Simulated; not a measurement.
System: rocksalt NaCl, space group Fm-3m, 2 atoms in the primitive cell, in a cell relaxed beforehand; cubic a = 5.608 Å. Here all lengths are changed by ±0.5 %, and the atoms are carried along without relaxing. r2SCAN, built-in PAW set, no spin polarisation, no spin-orbit coupling, 8×8×8 k mesh, 500 eV cutoff, fixed occupations.

Unstrained, the conduction levels that are followed lie 5.97 eV (Γ), 7.95 eV (L) and 8.42 eV (X) above the valence top at Γ.

### How will the band edges respond?

For each 1 % of strain: −127 meV at Γ, −55 meV at L and −84 meV at X. Over dlnV = 3 % that gives deformation potentials of −4.2 eV at Γ, −1.8 eV at L and −2.8 eV at X, against the valence top.

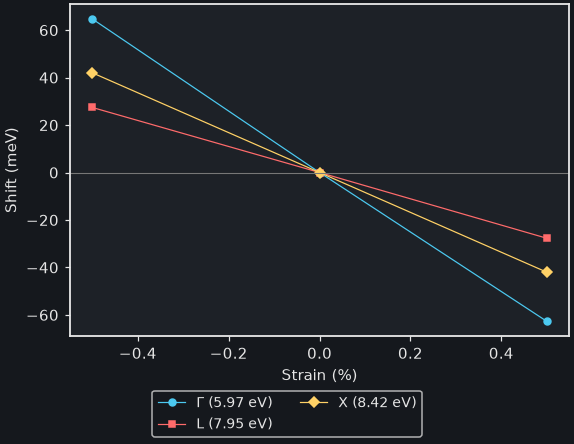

Shifts of the lowest conduction level at the points named, against the centre of the valence top at Γ (unstrained energies in the legend).

The PAW data sets were made with another functional. LDA, GGA and most meta-GGA functionals understate gaps.

Time and hardware: 3 timed runs behind this (inputs of 2 atoms) took 1.2 to 1.3 s of wall time each, on one thread of AMD EPYC 9R45 (Zen 5). The hosts were shared with other jobs. The program was a development build.
